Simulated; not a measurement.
Geometry relaxation of HF

HF, computed with RKS PBE0-D4/def2-TZVP.

Figures and captions count atoms from 1; the log counts them from 0 in places.

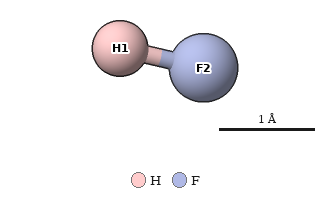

Fig. 1: The starting structure (ball-and-stick view, seen at an oblique angle; atoms are numbered from 1 in the order of the input).

## The input
```yaml
crystal:
  periodic: [false, false, false]
  atoms:
    - {symbol: H, position_ang: [1.922044, -2.241787, 0.748756]}
    - {symbol: F, position_ang: [1.441965, -3.033850, 0.681043]}
basis:
  gaussian: {orbitals: def2-TZVP}
hamiltonian: {xc: pbe0, dispersion: d4}
relax: {f_tol: 0.005, max_steps: 200}
```

Machine: 4 CPU threads, shared host.

Launch command:
```bash
dft run in.yaml --threads 4 --pin off --events-out ev --progress --plain --max-ram 66560MiB --backend cpu
```

## What the program printed
```
Functional definition: PBE0
  name "PBE0"
  cite "Adamo & Barone, J. Chem. Phys. 110, 6158 (1999) doi:10.1063/1.478522"
  cite "Perdew, Burke & Ernzerhof, Phys. Rev. Lett. 77, 3865 (1996) doi:10.1103/PhysRevLett.77.3865"
  parent pbe
  parameter a = 0.25
  parameter kappa = 0.804
  parameter beta = 0.06672455060314922
  exchange = (1 - a)*pbe_x(kappa = kappa, mu = beta*pi^2/3) + a*exact_x
  correlation = pbe_c(beta = beta)
200 factors; their error is unknown
mean field evaluation 1: about -2730.4195 eV, gradient 3.2e1 eV
mean field evaluation 2: about -2729.1331 eV, gradient 4.6e1 eV
mean field evaluation 4: about -2731.7868 eV, gradient 1.3e-1 eV
mean field evaluation 8: about -2731.7995 eV, gradient 1.2e-2 eV
mean field -2731.79949067 eV, -100.3917796021 hartree, gradient 6.9e-6 eV, S^2 0.000000; 0 other end points of the search recorded, 0 dependent functions left out
the calculation of the forces begins
reference -2731.79949924 eV, -100.3917799168 hartree; 5, 5 occupied and 32, 32 virtual orbitals, 200 factors
relax step   1: F+E_penalty+E_count = -2731.80100679 eV  Δ(F+E_penalty+E_count) = +0.000e0 eV  max|allowed force component| = 4.324e-1 eV/Å  Δτ_max = 0.0000 Å  (21 SCF iters, accepted)
these checks for a lower state are left out or cut short: starts, cluster_reference, orbital_swaps, neighbouring_geometries, increment
200 factors; their error is unknown
mean field evaluation 16: about -2731.7889 eV, gradient 5.3e-4 eV
mean field -2731.80160547 eV, -100.3918573192 hartree, gradient 2.5e-5 eV, S^2 0.000000; 0 other end points of the search recorded, 0 dependent functions left out
the calculation of the forces begins
reference -2731.80161393 eV, -100.3918576303 hartree; 5, 5 occupied and 32, 32 virtual orbitals, 200 factors
relax step   2: F+E_penalty+E_count = -2731.80311934 eV  Δ(F+E_penalty+E_count) = -2.113e-3 eV  max|allowed force component| = 9.069e-2 eV/Å  Δτ_max = 0.0034 Å  (25 SCF iters, accepted)
these checks for a lower state are left out or cut short: starts, cluster_reference, orbital_swaps, neighbouring_geometries, increment
200 factors; their error is unknown
mean field -2731.80169993 eV, -100.3918607908 hartree, gradient 2.5e-5 eV, S^2 0.000000; 0 other end points of the search recorded, 0 dependent functions left out
the calculation of the forces begins
reference -2731.80170837 eV, -100.3918611009 hartree; 5, 5 occupied and 32, 32 virtual orbitals, 200 factors
relax step   3: F+E_penalty+E_count = -2731.80321321 eV  Δ(F+E_penalty+E_count) = -9.388e-5 eV  max|allowed force component| = 2.047e-3 eV/Å  Δτ_max = 0.0009 Å  (25 SCF iters, accepted)
200 factors; their error is unknown
mean field evaluation 32: about -2731.7890 eV, gradient 2.0e-5 eV
```

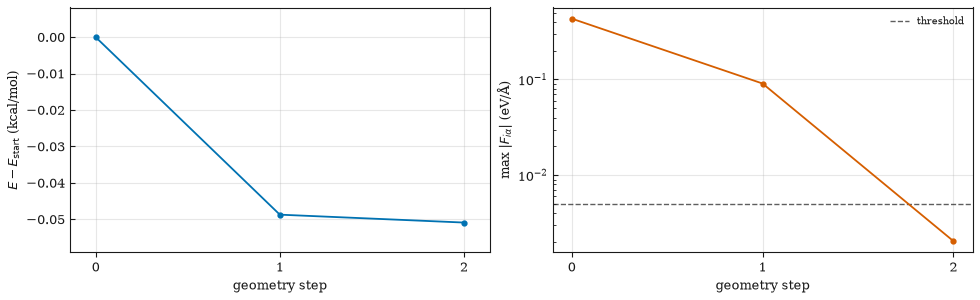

Fig. 2: Progress of the relaxation, step by step (the first geometry is step 0 here and step 1 in the log). The largest moves after the best rigid fit, 0.004 Å, are those of H1 and F2. Largest moves by element: F 0.004 Å, H 0.004 Å. Distances before and after: H1–F2 0.929 → 0.920 Å. After 2 geometry steps the energy has fallen by 0.05 kcal/mol. The largest force component goes from 0.43 to 0.002 eV/Å. (Atoms are counted from 1 in the order of the input.)

```
mean field -2731.80169993 eV, -100.3918607908 hartree, gradient 2.5e-5 eV, S^2 0.000000; 1 other end points of the search recorded, 0 dependent functions left out
the calculation of the forces begins
reference -2731.80170837 eV, -100.3918611009 hartree; 5, 5 occupied and 32, 32 virtual orbitals, 200 factors
Total energy: -2731.80322165 eV, -100.3919167129 hartree
Atom 0 at     1.919807    -2.245478     0.748440 Å, force     0.001241     0.002047     0.000175 eV/Å
Atom 1 at     1.444202    -3.030159     0.681359 Å, force    -0.001241    -0.002047    -0.000175 eV/Å
Dipole moment:     0.207201     0.341853     0.029225 e Å
```

## Trajectory as extended XYZ (Å, eV, eV/Å), 3 frames, from step=1 to step=3
```
2
Properties=species:S:1:pos:R:3:forces:R:3 step=1 energy=-2731.80101
H     1.9220   -2.2418    0.7488   -0.2621  -0.4324  -0.0370
F     1.4420   -3.0339    0.6810    0.2621   0.4324   0.0370
2
Properties=species:S:1:pos:R:3:forces:R:3 step=2 energy=-2731.80312
H     1.9203   -2.2447    0.7485   -0.0550  -0.0907  -0.0078
F     1.4437   -3.0309    0.6813    0.0550   0.0907   0.0078
2
Properties=species:S:1:pos:R:3:forces:R:3 step=3 energy=-2731.80321
H     1.9198   -2.2455    0.7484    0.0012   0.0020   0.0002
F     1.4442   -3.0302    0.6814   -0.0012  -0.0020  -0.0002
```

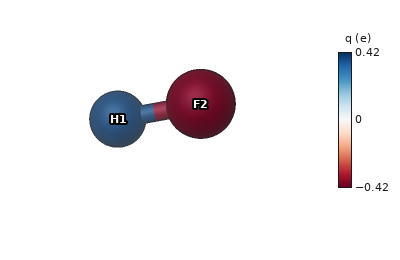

Fig. 3: Mulliken charges, as the colour of each atom (ball-and-stick view, seen at a tilt; atoms are numbered from 1 in the order of the input; Mulliken charges depend strongly on the basis). By element: H +0.40 and F −0.40 e.

## Key numbers

```csv
quantity,value
outcome,converged
total energy,−2731.8032 eV
mean-field energy,−2731.8017 eV
dispersion energy,−0.0015 eV
SCF solution under orbital rotations,stable
largest force (length of the vector) at the end,0.002 eV/Å
dipole moment,1.93 D
peak memory,1 GiB
```

The PBE0-D4/def2-TZVP relaxation behind this (2 atoms in its input) took 0.45 s on 4 threads of AMD EPYC 7R13. The machine was shared, and the program was a development build.
